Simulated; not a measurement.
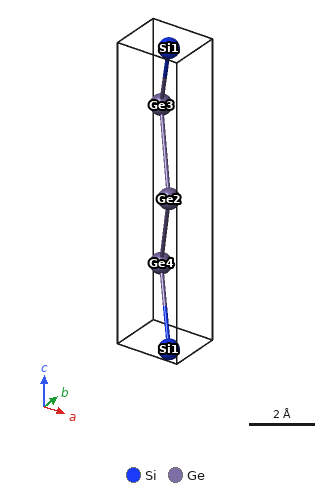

Fig. 1: The structure (ball-and-stick view of the cell of the calculation, seen slightly off an axis; atoms are numbered from 1 in the order of the input). An atom can appear more than once, as a periodic image.

**Single-point calculation of Ge₃Si**

- system: Ge₃Si (P-6m2, 4 atoms in the cell)
- method: DFT, PBE, plane waves, PAW, no spin polarisation

The structure was made by a generator, so it may or may not be a known phase. Some settings of this run were made unusual or wrong on purpose. Figures and captions count atoms from 1; the log counts them from 0 in places.

### Input
```yaml
crystal:
  lattice:
    - [2.9553510376, 0.0, 0.0]
    - [-1.4776755188, 2.5594090756, 0.0]
    - [0.0, 0.0, 9.6401957883]
  atoms:
    - { symbol: Si, position: [0.6666666667, 0.3333333333, 0.0] }
    - { symbol: Ge, position: [0.6666666667, 0.3333333333, 0.5] }
    - { symbol: Ge, position: [0.3333333333, 0.6666666667, 0.7634417063] }
    - { symbol: Ge, position: [0.3333333333, 0.6666666667, 0.2365582937] }
basis:
  ecutwfc: 420
kpoints:
  mp_grid: { grid: [18, 17, 7] }
hamiltonian:
  xc: pbe
scf:
  occupations: { method: gaussian, width: 0.1 }
  max_iter: 50
output:
  forces: true
  eigenvalues: true
  stress: true
```

Run as:
```bash
dft run input.yaml --threads 1 --pin off --max-ram 2560MiB --backend cpu --events-out ev --progress --plain --runs-dir out
```

### The program's output
```
Warning: crystal.symmetry: narrowed to the stabiliser of the k-point mesh — unitary ops 12 → 2; excluded 10 operations that carry a point of the 18×17×7 mesh (shift [0, 0, 0]) off the mesh (the run samples exactly the mesh kpoints.mp_grid names, as under crystal.symmetry.detect: false, and its converged state has the mesh's symmetry, not the crystal's; ε∞, the Born charges and the force constants of a linear response (`dielectric:` by the response, `phonons.method: dfpt`) are averaged over those of the crystal's operations that the state keeps within a tolerance, where `mesh_tensors`, `unaveraged_element` or `gamma_mean_max_change_ev_ang2` stands beside them; a row that `dielectric.field_direction` solves alone is averaged likewise, with nothing beside; a Γ-centred mesh of equal divisions is mapped onto itself by every operation and keeps the whole group, as does a half-shifted one under kpoints.further_shifts: images)
Engine: dft, x86_64-unknown-linux-gnu
Pseudopotentials: kind: paw
Pseudopotential: Si, paw, valence charge 4, recommended cutoff 420 eV (normal), Si.paw
Pseudopotential: Ge, paw, valence charge 14, recommended cutoff 420 eV (normal), Ge.paw
Functional definition: PBE
  parameter kappa = 0.804
  parameter beta = 0.06672455060314922
  exchange = pbe_x(kappa = kappa, mu = beta*pi^2/3)
  correlation = pbe_c(beta = beta)
Crystal: 4 atoms, lattice volume = 72.918 Å³
Basis set: ecut = 420 eV, 1389 PW (Γ), exchange–correlation on 40×40×144 points (8 copies of the dense FFT grid, shifted against one another)
Bands: 28, of which v1, the nominal top of the filled ones, is band 23 counted from 1 (22 counted from 0)
Symmetry: 2 space group operations
k-points: 616 of 2142 (time reversal used)
Non-local potential: Si, projectors of the file, l = 0: 2, l = 1: 2, l = 2: 2
Non-local potential: Ge, projectors of the file, l = 0: 2, l = 1: 2, l = 2: 3, l = 3: 1
PAW form: soft (Blöchl's): semilocal exchange-correlation on the pseudo side does not see the compensation charge
PAW one-centre angular grid: Si, 110 points (default); XC on 64 Gauss nodes
PAW one-centre angular grid: Ge, 590 points (default); XC on 64 Gauss nodes
Initial density: superposition of atomic densities (neutral atoms: chi_scale 0, normalization atom), corrected by the library's trained network
Initial wavefunctions: pseudopotential atomic-orbital guess
Functional: x = pbe(κ = 0.804, μ = 0.2195149727645171), c = pbe(β = 0.06672455060314922)
SCF iter   1: F=—  HF=-13519.092932 eV  |F-HF|=—  |Δ(HF+E_count)|=         —  Δρ=2.09e-3  dr2=1.91e-2  ethr=1.77e-3  ⟨swp⟩=5.7  Hψ=71515  notcnv=0
preconditioner: auto → Kerker (q_TF=auto, 2.527 Å⁻¹)  [metal: Δε(μ)=0.005 eV  Ē_g=20.762 eV  σ=0.100 eV  W_gap=0.03  n_scr=12 (ndim 8)  ℏωp=29.5 eV  f_vac=0.000  D(μ)=1.66/eV (n_scr^D=6)]
SCF iter   2: F=—  HF=-13519.091467 eV  |F-HF|=—  |Δ(HF+E_count)|=   1.47e-3  Δρ=1.31e-3  dr2=8.18e-3  ethr=4.16e-5  ⟨swp⟩=1.0  Hψ=22176  notcnv=0
SCF iter   3: F=—  HF=-13519.091046 eV  |F-HF|=—  |Δ(HF+E_count)|=   4.21e-4  Δρ=2.90e-4  dr2=4.56e-5  ethr=1.78e-5  ⟨swp⟩=1.8  Hψ=18141  notcnv=0
SCF iter   4: F=—  HF=-13519.091046 eV  |F-HF|=—  |Δ(HF+E_count)|=   2.52e-8  Δρ=1.33e-4  dr2=1.34e-5  ethr=9.92e-8  ⟨swp⟩=2.0  Hψ=30937  notcnv=0
SCF iter   5: F=—  HF=-13519.091047 eV  |F-HF|=—  |Δ(HF+E_count)|=   1.77e-6  Δρ=4.10e-5  dr2=4.72e-6  ethr=2.91e-8  ⟨swp⟩=2.3  Hψ=20676  notcnv=0
SCF iter   6: F=—  HF=-13519.091047 eV  |F-HF|=—  |Δ(HF+E_count)|=   2.18e-7  Δρ=1.11e-5  dr2=2.18e-7  ethr=1.03e-8  ⟨swp⟩=1.8  Hψ=17864  notcnv=0
SCF iter   7: F=-13519.091047 eV  HF=-13519.091047 eV  |F-HF|=5.34e-8  |Δ(HF+E_count)|=   1.11e-9  Δρ=4.19e-6  dr2=3.62e-8  ethr=2.17e-10  ⟨swp⟩=5.7  Hψ=61265  notcnv=0
SCF 1 converged in 7 iterations: F = -13519.091047 eV  dr2 = 3.62e-8
  greatest PAW one-centre occupation: 0.998 electrons in one spin orbital (limit 2), on the Ge atom at site 1 (counted from 0), in its partial waves of l = 2
SCF converged after 7 iterations
Free energy (F): -13519.091047 eV
Harris-Foulkes:  -13519.091047 eV  (|F-HF|=5.34e-8)
Internal energy: -13519.082815 eV  (E = F + TS)
E sigma→0 (E₀):  -13519.086931 eV
Entropy (-TS):   -0.008232 eV (-2.058 meV/atom)
Fermi energy:    10.667208 eV
--- Per-component energies (eV) ---
  E_band       = -335.948842
  E_kinetic    = 369.198951
  E_local      = -7346.789176  (includes V_loc(G=0)·N_el)
  E_nonlocal   = 1270.708286
  E_hartree    = 3265.444550
  E_xc         = -282.081740
  E_vxc        = -240.358960  (∫ρ·V_xc dr)
  E_paw        = -6560.240245  (= ΣΔE_a)
  E_vpaw       = -919.610990  (= ΣTr[D̂ρ^β])
  E_aug_tail   = 0.000954  (compensation charges beyond the density's cutoff)
  E_ewald      = -4235.324395
  E_smearing   = -0.008232  (= −TS)
  E_closure    = -0.000000  (closes the sum)
  Σ components = -13519.091047   (vs F -13519.091047, Δ=0.00e0)
--- Forces (eV/Å), atoms counted from 1 ---
  atom   1  Si    -0.01021258     0.00418698     0.00000000
  atom   2  Ge     0.00594543     0.00114010     0.00000000
  atom   3  Ge     0.00213363    -0.00266341    -0.02961571
  atom   4  Ge     0.00213363    -0.00266341     0.02961571
  max |Σ_I F_I| component: 2.46e-7 eV/Å
--- Stress (GPa, compression-positive) ---
        0.044631       0.305017       0.000000
        0.305017      -0.507434       0.000000
        0.000000       0.000000       0.888301
  P = ⅓ Tr σ = 0.1418 GPa (1.418 kbar)
--- Band table (eV; the first three rows and the last of 616) ---
  k-point 0: bands = ["-14.0875", "-14.0758", "-14.0751", "-14.0745", "-14.0738", "-14.0734", "-14.0733", "-14.0687", "-14.0687", "-14.0261", "-14.0254", "-14.0060", "-14.0050", "-13.9951", "-13.9943", "-2.5789", "-1.1656", "-0.8223", "3.0453", "5.0261", "11.8720", "12.0070", "17.2801", "17.2812", "18.5993", "18.6005", "18.7069", "18.7081"]
  k-point 1: bands = ["-14.0875", "-14.0759", "-14.0750", "-14.0745", "-14.0739", "-14.0734", "-14.0733", "-14.0687", "-14.0687", "-14.0261", "-14.0254", "-14.0060", "-14.0050", "-13.9951", "-13.9943", "-2.5477", "-1.4355", "-0.4972", "2.7332", "5.4080", "10.6767", "13.2430", "17.2914", "17.2924", "18.4559", "18.4569", "18.8390", "18.8403"]
  k-point 2: bands = ["-14.0874", "-14.0759", "-14.0749", "-14.0745", "-14.0741", "-14.0734", "-14.0732", "-14.0687", "-14.0687", "-14.0261", "-14.0254", "-14.0059", "-14.0049", "-13.9951", "-13.9943", "-2.4554", "-1.7665", "-0.0107", "2.1385", "6.2206", "9.4709", "14.5634", "17.3188", "17.3199", "18.2974", "18.2984", "18.6323", "18.9643"]
  k-point 615: bands = ["-14.1215", "-14.1086", "-14.0944", "-14.0868", "-14.0721", "-14.0515", "-14.0486", "-14.0202", "-14.0085", "-13.9984", "-13.9889", "-13.9851", "-13.9772", "-13.9761", "-13.9719", "2.5951", "2.8910", "4.0076", "4.1504", "5.8713", "6.6407", "7.1157", "8.0080", "11.7415", "12.7826", "13.1837", "13.6574", "13.9155"]
```

### Outcome

```csv
quantity,value
outcome,converged
space group (tolerance 0.01 Å),P-6m2 (187)
electrons treated,46
free energy,−13519.0910 eV
Fermi energy,10.667 eV
gap on the k-point mesh,none (metallic)
pressure,0.14 GPa
largest force (length of the vector),0.030 eV/Å
hardware,"1 thread of Intel Xeon @ 2.50GHz (Skylake/Cascade Lake), 189 GiB of memory available, shared host"
wall time,2.7 min
peak memory,1.1 GiB
```

### Diagnosis

A setting was made wrong on purpose: a mesh that breaks the symmetry (`kpoints.mp_grid.grid`). The mesh lacks the symmetry of the lattice, so spurious forces and shear stress can appear. The run converged all the same; its numbers are those of the faulty input and shouldn't be used. Warnings of the run: the k-point mesh lowers the symmetry that the run can use.
